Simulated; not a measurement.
Geometry relaxation, with input and output: Ta3N (part 1 of 2)

The run: geometry relaxation of Ta3N (slab, 4 atoms in the cell). Method and program: DFT PBE, scalar-relativistic, plane waves, PAW, PAW set soft_1, no spin polarisation.

The structure derives from an entry of the Crystallography Open Database. The input holds or restrains some coordinates. Forces given for the steps count only the free coordinates.

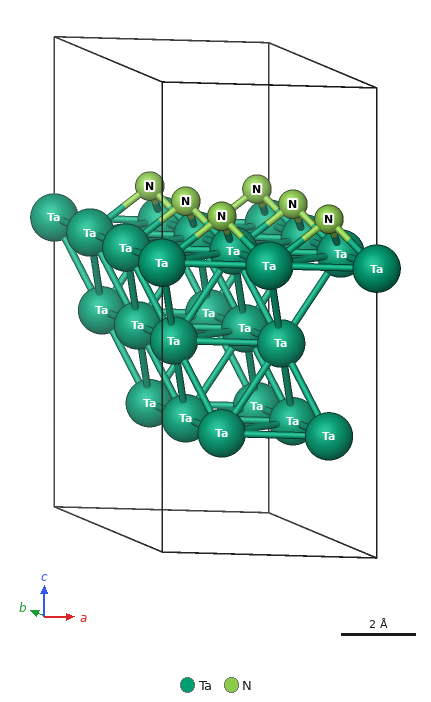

The starting structure (ball-and-stick view of the 2 × 3 repeat of the cell, with the vacuum cut short, seen slightly off an axis). An atom can appear more than once, as a periodic image. Near neighbours in the periodic cell (some may lie outside the picture): Ta has 9 Ta at 2.96 to 2.99 Å; Ta has 12 Ta at 2.96 to 2.99 Å; Ta has 3 N at 2.10 Å and 9 Ta at 2.96 to 2.99 Å; N has 3 Ta at 2.10 Å.

### Results in brief

```csv
quantity,value
outcome,converged under the restraints of the input
electrons treated,44
free energy,−30182.9132 eV
"work function, top face",6.20 eV
"work function, bottom face",4.66 eV
Fermi energy,3.611 eV
gap on the k-point mesh,none (metallic)
final volume,156.83 Å³
work function (upper face),6.20 eV
"largest force (length of the vector) at the end, held atoms and coordinates included",1.014 eV/Å
hardware,"1 thread of Arm Neoverse V1, 24 GiB of memory available, shared host"
wall time,26 s
peak memory,0.35 GiB
```

### Notes

Spin–orbit coupling is left out, which matters for Ta.

### The input
```yaml
crystal:
  lattice:
    - [2.9861803522, 0.0, 0.0]
    - [-1.4930901761, 2.5861080453, 0.0]
    - [0.0, 0.0, 20.3075821221]
  atoms:
    - { symbol: Ta, position: [0.6666666667, 0.3333333333, 0.1969707657] }
    - { symbol: Ta, position: [0.3333333333, 0.6666666667, 0.3153261448] }
    - { symbol: Ta, position: [0.0, 0.0, 0.4337090486] }
    - { symbol: "N", position: [0.6666666667, 0.3333333333, 0.4928002783] }
basis:
  ecutwfc: 420
kpoints:
  mp_grid: { grid: [9, 9, 1] }
hamiltonian:
  xc: pbe
  pseudopotentials: { kind: paw, paw: { folder: soft_1 } }
scf:
  occupations: { method: gaussian, width: 0.1 }
output:
  forces: true
  eigenvalues: true
relax:
  adjacent_minimum: "off"
  f_tol: 0.025
  max_steps: 16
  constraints: [{ sites: [0, 1, 2] }, { sites: [3], fix: xy }]
efield:
  axis: 3
  dipole_correction: true
  ramp_width: 0.04
```

Command:
```bash
dft run input.yaml --threads 1 --pin off --max-ram 3072MiB --backend cpu --events-out ev --progress --plain --runs-dir out
```

### The program's output
```
Engine: dft, aarch64-unknown-linux-gnu
Pseudopotentials: kind: paw
Pseudopotential: Ta, paw, valence charge 13, recommended cutoff 420 eV (normal), [file]
Pseudopotential: N, paw, valence charge 5, recommended cutoff 420 eV (normal), [file]
Functional definition: PBE
  parameter kappa = 0.804
  parameter beta = 0.06672455060314922
  exchange = pbe_x(kappa = kappa, mu = beta*pi^2/3)
  correlation = pbe_c(beta = beta)
Crystal: 4 atoms, lattice volume = 156.827 Å³
Basis set: ecut = 420 eV, 2983 PW (Γ), exchange–correlation on 40×40×288 points (8 copies of the dense FFT grid, shifted against one another)
Bands: 27, of which v1, the nominal top of the filled ones, is band 22 counted from 1 (21 counted from 0)
Symmetry: 6 space group operations
Space group: P3m1 (ITA 156), of the structure as read, at distance tolerance 5.4e-5 Å
k-points: 12 of 81 (time reversal used)
Non-local potential: Ta, projectors of the file, l = 0: 3, l = 1: 2, l = 2: 2, l = 3: 1
Non-local potential: N, projectors of the file, l = 0: 2, l = 1: 2, l = 2: 1
PAW form: soft (Blöchl's): semilocal exchange-correlation on the pseudo side does not see the compensation charge
PAW one-centre angular grid: Ta, 590 points (default); XC on 64 Gauss nodes
PAW one-centre angular grid: N, 110 points (default); XC on 64 Gauss nodes
Initial density: superposition of atomic densities (neutral atoms: chi_scale 0, normalization atom)
Initial wavefunctions: pseudopotential atomic-orbital guess
Functional: x = pbe(κ = 0.804, μ = 0.2195149727645171), c = pbe(β = 0.06672455060314922)
SCF iter   1: F=—  HF=-30185.767438 eV  |F-HF|=—  |Δ(HF+E_count)|=         —  Δρ=7.47e-2  dr2=5.04e1  ethr=3.10e-3  p=0.000 e·Å  D=6.80e-8 V/Å  ΔV_dip=-0.00 eV  dr2_dipole=2.38e1  V_vac-E_F(+/−)=7.40/7.40 eV  ⟨swp⟩=6.9  Hψ=1541  notcnv=0
efield: sawtooth ramp at fractional position 0.8249 (placed from the atoms, in the widest stretch of the axis that holds none; the zero of the levels goes with the place), width 0.0400; the density the first Hamiltonian is built on has a dipole p = 0.000 e·Å; the dipole correction subtracts the counter field D = 6.80e-8 V/Å, which shifts the + side's vacuum level by -0.00 eV against the − side's; the planar-averaged density in the ramp window peaks in size at 3.7e-6 e/Å³
preconditioner: auto → LDOS  [metal: Δε(μ)=0.117 eV  Ē_g=6.168 eV  σ=0.100 eV  W_gap=0.50  n_scr=14 (ndim 8)  ℏωp=13.3 eV  f_vac=0.523  D(μ)=2.02/eV (n_scr^D=8)  β→1.0]
SCF iter   2: F=—  HF=-30190.538147 eV  |F-HF|=—  |Δ(HF+E_count)|=    4.77e0  Δρ=1.27e-1  dr2=2.31e2  ethr=3.10e-3  p=-0.391 e·Å  D=-4.51e-1 V/Å  ΔV_dip=9.17 eV  dr2_dipole=1.54e2  V_vac-E_F(+/−)=8.53/-0.64 eV  ⟨swp⟩=9.4  Hψ=1487  notcnv=0  defer=4  recentre
SCF iter   3: F=—  HF=-30182.880740 eV  |F-HF|=—  |Δ(HF+E_count)|=    7.66e0  Δρ=3.09e-2  dr2=1.07e1  ethr=3.10e-3  p=-0.051 e·Å  D=-5.85e-2 V/Å  ΔV_dip=1.19 eV  dr2_dipole=5.59e0  V_vac-E_F(+/−)=7.26/6.08 eV  ⟨swp⟩=5.3  Hψ=1004  notcnv=0  defer=1
SCF iter   4: F=—  HF=-30182.482350 eV  |F-HF|=—  |Δ(HF+E_count)|=   3.98e-1  Δρ=9.54e-3  dr2=2.86e0  ethr=3.10e-3  p=-0.081 e·Å  D=-9.29e-2 V/Å  ΔV_dip=1.89 eV  dr2_dipole=1.13e0  V_vac-E_F(+/−)=7.47/5.57 eV  ⟨swp⟩=3.6  Hψ=629  notcnv=0  defer=3
SCF iter   5: F=—  HF=-30182.445028 eV  |F-HF|=—  |Δ(HF+E_count)|=   3.73e-2  Δρ=6.35e-3  dr2=3.72e-1  ethr=3.10e-3  p=-0.138 e·Å  D=-1.60e-1 V/Å  ΔV_dip=3.24 eV  dr2_dipole=2.18e-1  V_vac-E_F(+/−)=7.43/4.19 eV  ⟨swp⟩=1.2  Hψ=373  notcnv=0  defer=1
SCF iter   6: F=—  HF=-30182.421768 eV  |F-HF|=—  |Δ(HF+E_count)|=   2.33e-2  Δρ=1.47e-3  dr2=6.64e-2  ethr=8.45e-4  p=-0.134 e·Å  D=-1.55e-1 V/Å  ΔV_dip=3.15 eV  dr2_dipole=5.31e-2  V_vac-E_F(+/−)=7.21/4.07 eV  ⟨swp⟩=1.8  Hψ=431  notcnv=0  defer=2
SCF iter   7: F=—  HF=-30182.419398 eV  |F-HF|=—  |Δ(HF+E_count)|=   2.37e-3  Δρ=1.02e-3  dr2=1.62e-2  ethr=1.51e-4  p=-0.126 e·Å  D=-1.45e-1 V/Å  ΔV_dip=2.95 eV  dr2_dipole=1.46e-2  V_vac-E_F(+/−)=7.18/4.23 eV  ⟨swp⟩=1.4  Hψ=375  notcnv=0  defer=2
SCF iter   8: F=—  HF=-30182.418645 eV  |F-HF|=—  |Δ(HF+E_count)|=   7.53e-4  Δρ=3.97e-4  dr2=5.30e-3  ethr=3.67e-5  p=-0.110 e·Å  D=-1.27e-1 V/Å  ΔV_dip=2.59 eV  dr2_dipole=3.49e-3  V_vac-E_F(+/−)=7.13/4.54 eV  ⟨swp⟩=1.9  Hψ=375  notcnv=0  defer=2
SCF iter   9: F=—  HF=-30182.418637 eV  |F-HF|=—  |Δ(HF+E_count)|=   8.23e-6  Δρ=9.42e-5  dr2=3.85e-5  ethr=1.21e-5  p=-0.105 e·Å  D=-1.22e-1 V/Å  ΔV_dip=2.47 eV  dr2_dipole=5.58e-6  V_vac-E_F(+/−)=7.11/4.64 eV  ⟨swp⟩=1.7  Hψ=361  notcnv=0  defer=2
SCF iter  10: F=-30182.418629 eV  HF=-30182.418647 eV  |F-HF|=1.82e-5  |Δ(HF+E_count)|=   1.05e-5  Δρ=4.22e-5  dr2=1.54e-5  ethr=3.55e-8  p=-0.105 e·Å  D=-1.21e-1 V/Å  ΔV_dip=2.45 eV  dr2_dipole=6.33e-6  V_vac-E_F(+/−)=7.11/4.65 eV  ⟨swp⟩=13.8  Hψ=2034  notcnv=0
SCF 1 converged in 10 iterations: F = -30182.418629 eV  dr2 = 1.54e-5
  greatest PAW one-centre occupation: 0.999 electrons in one spin orbital (limit 2), on the Ta atom at site 2 (counted from 0), in its partial waves of l = 0
relax step   1: F+E_penalty+E_count = -30182.41862908 eV  Δ(F+E_penalty+E_count) = +0.000e0 eV  max|allowed force component| = 3.910e0 eV/Å  Δτ_max = 0.0000 Å  (10 SCF iters, dr2 threshold 1.56e-5 eV, accepted)
Initial density: handed on by an earlier stage of this run
Initial wavefunctions: those handed on with the density
iter 1 solved again at ethr=5.03e-4 eV; its pass at ethr=3.10e-3 eV (dr2=2.21e-1 eV) is discarded
SCF iter   1: F=—  HF=-30182.978422 eV  |F-HF|=—  |Δ(HF+E_count)|=         —  Δρ=1.20e-2  dr2=2.50e-1  ethr=5.03e-4  p=-0.105 e·Å  D=-1.21e-1 V/Å  ΔV_dip=2.45 eV  dr2_dipole=1.55e-3  V_vac-E_F(+/−)=7.11/4.66 eV  ⟨swp⟩=1.9  Hψ=1417  notcnv=0
efield: sawtooth ramp at fractional position 0.8249 (handed on by an earlier solve), width 0.0400; the density the first Hamiltonian is built on has a dipole p = -0.105 e·Å; the dipole correction subtracts the counter field D = -1.21e-1 V/Å, which shifts the + side's vacuum level by +2.45 eV against the − side's; the planar-averaged density in the ramp window peaks in size at 7.8e-6 e/Å³
eigensolver tolerance schedule calibrated: the retry pair's looser diagonalisation under-reported the residual by θ = 0.11 (0.15/decade); ethr = c·dr2/N_el runs at the constant in force after the calibration composes with the one it found (an armed cap, an earlier calibration), c = 4.7e-2
preconditioner: auto → LDOS  [metal: Δε(μ)=0.094 eV  Ē_g=5.561 eV  σ=0.100 eV  W_gap=0.49  n_scr=14 (ndim 8)  ℏωp=13.3 eV  f_vac=0.543  D(μ)=4.68/eV (n_scr^D=14)  β→1.0]
SCF iter   2: F=—  HF=-30182.918833 eV  |F-HF|=—  |Δ(HF+E_count)|=   5.96e-2  Δρ=6.72e-3  dr2=7.84e-2  ethr=2.69e-4  p=-0.057 e·Å  D=-6.53e-2 V/Å  ΔV_dip=1.33 eV  dr2_dipole=1.18e-4  V_vac-E_F(+/−)=5.98/4.65 eV  ⟨swp⟩=3.0  Hψ=639  notcnv=0
SCF iter   3: F=—  HF=-30182.896958 eV  |F-HF|=—  |Δ(HF+E_count)|=   2.19e-2  Δρ=6.33e-4  dr2=6.85e-4  ethr=8.42e-5  p=-0.075 e·Å  D=-8.64e-2 V/Å  ΔV_dip=1.75 eV  dr2_dipole=1.71e-4  V_vac-E_F(+/−)=6.41/4.65 eV  ⟨swp⟩=3.1  Hψ=614  notcnv=0
SCF iter   4: F=—  HF=-30182.896893 eV  |F-HF|=—  |Δ(HF+E_count)|=   6.47e-5  Δρ=1.90e-4  dr2=9.72e-5  ethr=1.07e-7  p=-0.074 e·Å  D=-8.50e-2 V/Å  ΔV_dip=1.73 eV  dr2_dipole=3.49e-6  V_vac-E_F(+/−)=6.38/4.66 eV  ⟨swp⟩=8.3  Hψ=2032  notcnv=0
SCF iter   5: F=-30182.896900 eV  HF=-30182.896907 eV  |F-HF|=6.58e-6  |Δ(HF+E_count)|=   1.32e-5  Δρ=6.29e-5  dr2=1.16e-5  ethr=1.04e-7  p=-0.074 e·Å  D=-8.50e-2 V/Å  ΔV_dip=1.73 eV  dr2_dipole=5.42e-7  V_vac-E_F(+/−)=6.38/4.66 eV  ⟨swp⟩=7.2  Hψ=1400  notcnv=0
SCF 2 converged in 5 iterations: F = -30182.896900 eV  dr2 = 1.16e-5
relax step   2: F+E_penalty+E_count = -30182.89689995 eV  Δ(F+E_penalty+E_count) = -4.783e-1 eV  max|allowed force component| = 7.793e-1 eV/Å  Δτ_max = 0.1964 Å  (5 SCF iters, dr2 threshold 1.00e-4 eV, accepted)
SCF iter   1: F=—  HF=-30182.918179 eV  |F-HF|=—  |Δ(HF+E_count)|=         —  Δρ=2.60e-3  dr2=1.38e-2  ethr=2.79e-4  p=-0.074 e·Å  D=-8.50e-2 V/Å  ΔV_dip=1.73 eV  dr2_dipole=2.31e-3  V_vac-E_F(+/−)=6.38/4.66 eV  ⟨swp⟩=2.8  Hψ=716  notcnv=0  defer=2
efield: sawtooth ramp at fractional position 0.8249 (handed on by an earlier solve), width 0.0400; the density the first Hamiltonian is built on has a dipole p = -0.074 e·Å; the dipole correction subtracts the counter field D = -8.50e-2 V/Å, which shifts the + side's vacuum level by +1.73 eV against the − side's; the planar-averaged density in the ramp window peaks in size at 7.2e-6 e/Å³
preconditioner: auto → LDOS  [metal: Δε(μ)=0.095 eV  Ē_g=5.601 eV  σ=0.100 eV  W_gap=0.50  n_scr=14 (ndim 8)  ℏωp=13.3 eV  f_vac=0.545  D(μ)=4.17/eV (n_scr^D=14)  β→1.0]
SCF iter   2: F=—  HF=-30182.914936 eV  |F-HF|=—  |Δ(HF+E_count)|=   3.24e-3  Δρ=1.78e-3  dr2=5.91e-3  ethr=3.13e-5  p=-0.060 e·Å  D=-6.97e-2 V/Å  ΔV_dip=1.42 eV  dr2_dipole=1.12e-8  V_vac-E_F(+/−)=6.07/4.66 eV  ⟨swp⟩=3.1  Hψ=634  notcnv=0  defer=2
SCF iter   3: F=—  HF=-30182.913138 eV  |F-HF|=—  |Δ(HF+E_count)|=   1.80e-3  Δρ=1.45e-4  dr2=5.80e-5  ethr=1.34e-5  p=-0.066 e·Å  D=-7.56e-2 V/Å  ΔV_dip=1.54 eV  dr2_dipole=2.00e-5  V_vac-E_F(+/−)=6.19/4.66 eV  ⟨swp⟩=2.2  Hψ=439  notcnv=0  defer=2
SCF iter   4: F=-30182.913105 eV  HF=-30182.913111 eV  |F-HF|=5.37e-6  |Δ(HF+E_count)|=   2.77e-5  Δρ=5.86e-5  dr2=8.36e-6  ethr=8.63e-8  p=-0.065 e·Å  D=-7.52e-2 V/Å  ΔV_dip=1.53 eV  dr2_dipole=3.93e-8  V_vac-E_F(+/−)=6.19/4.66 eV  ⟨swp⟩=10.8  Hψ=1828  notcnv=0
SCF 3 converged in 4 iterations: F = -30182.913105 eV  dr2 = 8.36e-6
relax step   3: F+E_penalty+E_count = -30182.91310519 eV  Δ(F+E_penalty+E_count) = -1.621e-2 eV  max|allowed force component| = 4.489e-2 eV/Å  Δτ_max = 0.0435 Å  (4 SCF iters, dr2 threshold 3.80e-5 eV, accepted)
```
